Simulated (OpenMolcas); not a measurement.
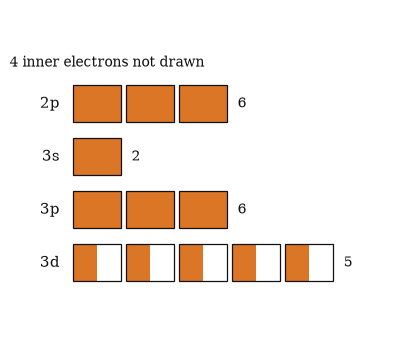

The outer shells of the leading configuration of the lowest level: a box for each of the 2l + 1 orbitals, shaded by the share of the shell that is filled, with the electron count at the right.

## Mn²⁺: multiconfigurational calculation (part 1 of 2)

System: Mn²⁺, among 6 point charges of −1.5 e at 1.92 Å, trigonal antiprism (D3d), axial distortion 1.16, whose field is part of the energies.
Method: state-averaged CASSCF, active space 5 electrons in the shell 3d, basis ANO-RCC-VDZP, DKH2 scalar Hamiltonian, spin-orbit coupling by RASSI with atomic mean-field integrals (OpenMolcas).

Input:
```
&GATEWAY
Coord
1

Mn 0.0 0.0 0.0
Basis=ANO-RCC-VDZP
Group=XYZ
NoMove
AngMom=0.0 0.0 0.0
AMFI
XField
3 Angstrom 0
0.000000 1.718174 0.856900 -1.500000
1.487982 -0.859087 0.856900 -1.500000
1.487982 0.859087 -0.856900 -1.500000
&SEWARD
&RASSCF
FileOrb=start.orb
Symmetry=1
Spin=6
nActEl=5 0 0
Inactive=3 6
Ras2=5 0
CIRoot=1 1 1
SDav=1
CIMx=300
Iter=120 100
PrWF=0.3
OrbListing=Nothing
MaxOrb=0
>>> COPY $Project.JobIph JOB001
&RASSCF
FileOrb=start.orb
Symmetry=1
Spin=4
nActEl=5 0 0
Inactive=3 6
Ras2=5 0
CIRoot=24 24 1
SDav=24
CIMx=300
Iter=120 100
PrWF=0.3
OrbListing=Nothing
MaxOrb=0
>>> COPY $Project.JobIph JOB002
&RASSCF
FileOrb=start.orb
Symmetry=1
Spin=2
nActEl=5 0 0
Inactive=3 6
Ras2=5 0
CIRoot=75 75 1
SDav=75
CIMx=300
Iter=120 100
PrWF=0.3
OrbListing=Nothing
MaxOrb=0
>>> COPY $Project.JobIph JOB003
&RASSI
NrOfJobIphs=3 1 24 75
1
1 2 3 4 5 6 7 8 9 10 11 12 13 14 15 16 17 18 19 20 21 22 23 24
1 2 3 4 5 6 7 8 9 10 11 12 13 14 15 16 17 18 19 20 21 22 23 24 25 26 27
28 29 30 31 32 33 34 35 36 37 38 39 40 41 42 43 44 45 46 47 48 49 50 51
52 53 54 55 56 57 58 59 60 61 62 63 64 65 66 67 68 69 70 71 72 73 74 75
IphNames
JOB001
JOB002
JOB003
EJob
SpinOrbit
DIPRint=1.0
SOCoupling=1000.0
Subsets=2
Property=9
'ANGMOM' 1 'ANGMOM' 2 'ANGMOM' 3 'MLTPL  1' 1 'MLTPL  1' 2 'MLTPL  1' 3
'AMFI' 1 'AMFI' 2 'AMFI' 3
SOProperty=3
'ANGMOM' 1 'ANGMOM' 2 'ANGMOM' 3
```

The file start.orb holds starting orbitals from an earlier step. A driver script formed the levels outside the program, from RASSI's spin-orbit matrix and the active-space energies, averaged over the components of each term or state.

Hardware: 1 thread of Arm Neoverse V2, 24 GiB of memory available, shared host.

Command:
```bash
OMP_NUM_THREADS=1 MOLCAS_MEM=1689 MOLCAS_PROJECT=a pymolcas a.inp > a.log  # once for each step of the input, in one work folder
```

The program's output (extracts):
```
--- SEWARD ---
Basis set label: MN.ANO-RCC...5S4P2D1F.

      Electronic valence basis set:
      ------------------
      Associated Effective Charge  25.000000 au
      Associated Actual Charge     25.000000 au
      Nuclear Model: Point charge

      Shell  nPrim  nBasis  Cartesian Spherical Contaminant
         s      21       5        X
         p      15       4        X
         d      10       2                 X
         f       6       1                 X
                  Relativistic Douglas-Kroll-Hess integrals:
                    - DKH order of Hamiltonian: 2
                    - DKH order of Properties : 0
                  Atomic mean-field integrals
--- RASSCF ---
Wave function specifications:
      -----------------------------

      Number of closed shell electrons          18
      Number of electrons in active shells       5
      Max number of holes in RAS1 space          0
      Max nr of electrons in RAS3 space          0
      Number of inactive orbitals                9
      Number of active orbitals                  5
      Number of secondary orbitals              20
      Spin quantum number                      2.5
      State symmetry                             1
Orbital specifications:
      -----------------------

      Symmetry species                           1   2
                                                ag  au
      Frozen orbitals                            0   0
      Inactive orbitals                          3   6
      Active orbitals                            5   0
      RAS1 orbitals                              0   0
      RAS2 orbitals                              5   0
      RAS3 orbitals                              0   0
      Secondary orbitals                         7  13
      Deleted orbitals                           0   0
      Number of basis functions                 15  19
      Number of CSFs                             1
      Number of root(s) required                 1
      Iter CI   SX   CI       RASSCF       Energy    max ROT     max BLB   max BLB  Level Ln srch  Step   QN
          iter iter root      energy       change     param      element    value   shift minimum  type update
 Nr of preliminary CI iterations:   1
      Total energies have been shifted. Add                -1000.00 au
        1   1    7    1  -161.54809590    0.00E+00   6.33E-02    4  11 1  1.04E-01*  0.39   0.00    SX    NO
        2   1    8    1  -161.57190843   -2.38E-02* -4.42E-02    6  12 2  9.30E-02*  0.49   0.00    SX    NO
        3   1    7    1  -161.57700005   -5.09E-03*  1.99E-02    4  10 2 -2.94E-02*  0.44   0.00    SX    NO
        4   1    7    1  -161.57823526   -1.24E-03* -1.68E-02    6  12 2  1.48E-02*  0.46   0.00    SX    NO
        5   1    7    1  -161.57860376   -3.68E-04*  1.34E-02    4  10 2 -7.38E-03*  0.45   1.02    QN   YES
        6   1    7    1  -161.57876010   -1.56E-04*  1.20E-02    6  12 2 -3.97E-03*  0.45   1.92    LS   YES
        7   1    6    1  -161.57880607   -4.60E-05*  9.27E-04    6  12 2 -1.32E-03*  0.45   1.03    QN   YES
        8   1    6    1  -161.57880983   -3.76E-06*  6.78E-04    7  11 1  3.31E-04*  0.45   1.73    LS   YES
        9   1    6    1  -161.57881065   -8.20E-07*  4.29E-04    6  12 2  5.56E-04*  0.45   1.00    QN   YES
       10   1    5    1  -161.57881088   -2.29E-07*  3.18E-04    6  12 2  1.05E-04*  0.45   1.36    QN   YES
       11   1    5    1  -161.57881092   -4.34E-08* -1.15E-04    6  12 2 -3.83E-05   0.45   1.26    QN   YES
       12   1    5    1  -161.57881093   -5.46E-09  -2.16E-05    6  12 2 -2.66E-05   0.45   1.23    QN   YES
      Convergence after 12 iterations
       13   1    5    1  -161.57881093   -4.75E-10  -2.16E-05    6  12 2 -5.51E-06   0.45   1.23    QN   YES
      Natural orbitals and occupation numbers for root  1
      sym 1:   1.000000   1.000000   1.000000   1.000000   1.000000
::    RASSCF root number  1 Total energy:  -1161.57881093
--- RASSCF ---
Wave function specifications:
      -----------------------------

      Number of closed shell electrons          18
      Number of electrons in active shells       5
      Max number of holes in RAS1 space          0
      Max nr of electrons in RAS3 space          0
      Number of inactive orbitals                9
      Number of active orbitals                  5
      Number of secondary orbitals              20
      Spin quantum number                      1.5
      State symmetry                             1
Orbital specifications:
      -----------------------

      Symmetry species                           1   2
                                                ag  au
      Frozen orbitals                            0   0
      Inactive orbitals                          3   6
      Active orbitals                            5   0
      RAS1 orbitals                              0   0
      RAS2 orbitals                              5   0
      RAS3 orbitals                              0   0
      Secondary orbitals                         7  13
      Deleted orbitals                           0   0
      Number of basis functions                 15  19
      Number of CSFs                            24
      Number of root(s) required                24
      Iter CI   SX   CI       RASSCF       Energy    max ROT     max BLB   max BLB  Level Ln srch  Step   QN
          iter iter root      energy       change     param      element    value   shift minimum  type update
 Nr of preliminary CI iterations:   1
      Total energies have been shifted. Add                -1000.00 au
        1   1    6    0  -161.39576787    0.00E+00   1.80E-02    8  15 1 -2.47E-02*  0.44   0.00    SX    NO
        2   1    7    0  -161.39729095   -1.52E-03*  5.14E-03    4  12 2 -2.53E-02*  0.41   0.00    SX    NO
        3   1    7    0  -161.39754760   -2.57E-04* -6.96E-03    5  11 2  5.12E-03*  0.42   0.00    SX    NO
        4   1    7    0  -161.39761449   -6.69E-05* -2.81E-03    4  12 2 -5.09E-03*  0.42   0.00    SX    NO
        5   1    6    0  -161.39763755   -2.31E-05*  3.63E-03    5  11 2  1.58E-03*  0.42   0.94    QN   YES
        6   1    6    0  -161.39764910   -1.16E-05*  4.86E-03    5  11 2  8.77E-04*  0.42   2.36    LS   YES
        7   1    6    0  -161.39765485   -5.75E-06* -6.30E-04    4  11 1  4.31E-04*  0.42   1.01    QN   YES
        8   1    5    0  -161.39765540   -5.56E-07* -1.28E-04    4  12 2  1.11E-04*  0.42   1.29    QN   YES
        9   1    5    0  -161.39765545   -4.92E-08*  1.94E-05    4  12 2  2.45E-05   0.42   1.07    QN   YES
       10   1    4    0  -161.39765545   -9.33E-10   1.08E-05    6  13 1 -5.28E-06   0.42   1.22    QN   YES
      Convergence after 10 iterations
       11   1    4    0  -161.39765545   -9.14E-11   1.08E-05    6  10 2 -2.15E-06   0.42   1.22    QN   YES
      Natural orbitals and occupation numbers for root  1
      sym 1:   1.092674   0.905505   1.810870   0.188910   1.002041
      Natural orbitals and occupation numbers for root  2
      sym 1:   1.083448   0.185475   1.809628   0.916552   1.004897
      Natural orbitals and occupation numbers for root  3
      sym 1:   1.434745   0.565255   1.000000   0.565254   1.434746
::    RASSCF root number  1 Total energy:  -1161.45981727
::    RASSCF root number  2 Total energy:  -1161.45981726
::    RASSCF root number  3 Total energy:  -1161.45262660
::    RASSCF root number  4 Total energy:  -1161.44434533
::    RASSCF root number  5 Total energy:  -1161.44434532
::    RASSCF root number  6 Total energy:  -1161.44334418
::    RASSCF root number  7 Total energy:  -1161.44185558
::    RASSCF root number  8 Total energy:  -1161.44185558
::    RASSCF root number  9 Total energy:  -1161.43932665
::    RASSCF root number 10 Total energy:  -1161.42044605
::    RASSCF root number 11 Total energy:  -1161.42044605
::    RASSCF root number 12 Total energy:  -1161.41278587
::    RASSCF root number 13 Total energy:  -1161.41278586
::    RASSCF root number 14 Total energy:  -1161.40697875
::    RASSCF root number 15 Total energy:  -1161.39938949
::    RASSCF root number 16 Total energy:  -1161.38351775
::    RASSCF root number 17 Total energy:  -1161.38351774
::    RASSCF root number 18 Total energy:  -1161.34065570
::    RASSCF root number 19 Total energy:  -1161.33155698
::    RASSCF root number 20 Total energy:  -1161.33155697
::    RASSCF root number 21 Total energy:  -1161.32573102
::    RASSCF root number 22 Total energy:  -1161.32339950
::    RASSCF root number 23 Total energy:  -1161.31181470
::    RASSCF root number 24 Total energy:  -1161.31181468
--- RASSCF ---
Wave function specifications:
      -----------------------------

      Number of closed shell electrons          18
      Number of electrons in active shells       5
      Max number of holes in RAS1 space          0
      Max nr of electrons in RAS3 space          0
      Number of inactive orbitals                9
      Number of active orbitals                  5
      Number of secondary orbitals              20
      Spin quantum number                      0.5
      State symmetry                             1
Orbital specifications:
      -----------------------

      Symmetry species                           1   2
                                                ag  au
      Frozen orbitals                            0   0
      Inactive orbitals                          3   6
      Active orbitals                            5   0
      RAS1 orbitals                              0   0
      RAS2 orbitals                              5   0
      RAS3 orbitals                              0   0
      Secondary orbitals                         7  13
      Deleted orbitals                           0   0
      Number of basis functions                 15  19
      Number of CSFs                            75
      Number of root(s) required                75
      Iter CI   SX   CI       RASSCF       Energy    max ROT     max BLB   max BLB  Level Ln srch  Step   QN
          iter iter root      energy       change     param      element    value   shift minimum  type update
 Nr of preliminary CI iterations:   1
      Total energies have been shifted. Add                -1000.00 au
        1   1    8    0  -161.29013091    0.00E+00   1.22E-02    8  15 1 -1.24E-02*  0.41   0.00    SX    NO
        2   1    8    0  -161.29069715   -5.66E-04*  3.69E-03    4  12 2 -1.60E-02*  0.39   0.00    SX    NO
        3   1    8    0  -161.29080919   -1.12E-04* -4.95E-03    5  11 2  3.79E-03*  0.40   0.00    SX    NO
        4   1    7    0  -161.29084450   -3.53E-05*  2.15E-03    4  12 2 -3.71E-03*  0.40   0.00    SX    NO
        5   1    7    0  -161.29085850   -1.40E-05* -2.76E-03    6  10 2  1.27E-03*  0.40   0.95    QN   YES
        6   1    7    0  -161.29086638   -7.88E-06* -3.77E-03    6  10 2  7.30E-04*  0.40   2.38    LS   YES
        7   1    5    0  -161.29087040   -4.02E-06*  3.07E-04    8  15 1  2.25E-04*  0.39   1.01    QN   YES
        8   1    4    0  -161.29087060   -1.99E-07* -3.88E-05    5  11 2  7.04E-05   0.39   1.25    QN   YES
        9   1    4    0  -161.29087061   -1.46E-08*  8.40E-06    4  12 2  1.28E-05   0.39   1.07    QN   YES
       10   1    3    0  -161.29087061   -2.18E-10  -3.21E-06    6  13 1 -2.02E-06   0.39   1.15    QN   YES
      Convergence after 10 iterations
       11   1    3    0  -161.29087061   -1.27E-11  -3.21E-06    6  10 2 -7.79E-07   0.39   1.15    QN   YES
      Natural orbitals and occupation numbers for root  1
      sym 1:   0.198855   0.156790   1.776522   1.821950   1.045883
      Natural orbitals and occupation numbers for root  2
      sym 1:   0.159903   0.195397   1.825564   1.046708   1.772428
      Natural orbitals and occupation numbers for root  3
      sym 1:   1.802915   1.016559   0.188806   0.188806   1.802915
::    RASSCF root number  1 Total energy:  -1161.40186455
::    RASSCF root number  2 Total energy:  -1161.40186454
::    RASSCF root number  3 Total energy:  -1161.39912844
::    RASSCF root number  4 Total energy:  -1161.39268513
::    RASSCF root number  5 Total energy:  -1161.39268512
::    RASSCF root number  6 Total energy:  -1161.39204833
::    RASSCF root number  7 Total energy:  -1161.38709496
::    RASSCF root number  8 Total energy:  -1161.38709496
::    RASSCF root number  9 Total energy:  -1161.38526360
::    RASSCF root number 10 Total energy:  -1161.38488454
::    RASSCF root number 11 Total energy:  -1161.38291385
::    RASSCF root number 12 Total energy:  -1161.38291385
::    RASSCF root number 13 Total energy:  -1161.37855467
::    RASSCF root number 14 Total energy:  -1161.36746606
::    RASSCF root number 15 Total energy:  -1161.36746605
::    RASSCF root number 16 Total energy:  -1161.36692281
::    RASSCF root number 17 Total energy:  -1161.36565620
::    RASSCF root number 18 Total energy:  -1161.36565620
::    RASSCF root number 19 Total energy:  -1161.36246588
::    RASSCF root number 20 Total energy:  -1161.35507838
::    RASSCF root number 21 Total energy:  -1161.35200107
::    RASSCF root number 22 Total energy:  -1161.35195979
::    RASSCF root number 23 Total energy:  -1161.35195977
::    RASSCF root number 24 Total energy:  -1161.34846387
::    RASSCF root number 25 Total energy:  -1161.34846387
::    RASSCF root number 26 Total energy:  -1161.34158534
::    RASSCF root number 27 Total energy:  -1161.34158533
::    RASSCF root number 28 Total energy:  -1161.33923775
::    RASSCF root number 29 Total energy:  -1161.33923774
::    RASSCF root number 30 Total energy:  -1161.33781653
```

(Continued in part 2.) Outcome of the run: converged.

Cost: the OpenMolcas run behind this took 23 s (wall time) on one thread of Arm Neoverse V2. The machine was shared, so the time is rough.
